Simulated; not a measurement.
# Density of states of Cs₂InAgCl₆

Cs₂InAgCl₆, cubic, space group Fm3̄m (No. 225), a = 10.469 Å. An r²SCAN calculation by the program (a plane-wave cutoff of 500 eV and 4 × 4 × 4 k-points); the density of states was taken on 6 × 6 × 6 k-points. The curves are smoothed (Gaussian, σ = 0.1 eV). Zero is the top of the valence band. Much of the empty weight without a curve is what the projection leaves unassigned; part of that should be Cs 5d, which it lacks.

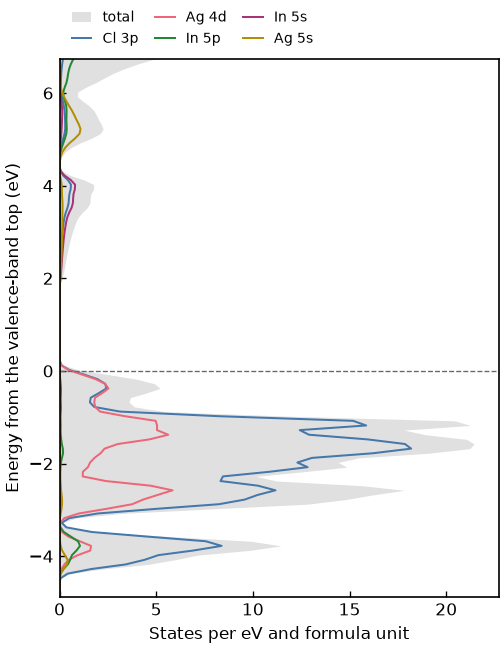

The uppermost 1 eV of the filled states is a mix of Cl 3p (48 %) and Ag 4d (48 %). A gap of 1.7 eV follows; the lowest empty states (up to 1.5 eV above the edge) are a mix of In 5s (39 %), Ag 5s (24 %) and Cl 3p (21 %). The tallest filled peak in the plot stands near −1.6 eV and is mainly Cl 3p (79 %) with Ag 4d (18 %).

r²SCAN as a rule gives too small a gap.

Cost of the run (SCF, states at listed k-points, bands and DOS, r2SCAN, spin-polarised, Cs2InAgCl6, 10 atoms, k-mesh 4×4×4, cutoff 500 eV, dense mesh 6×6×6): 95 s of wall time on 4 threads of Intel Xeon Platinum 8488C (Sapphire Rapids), shared host.
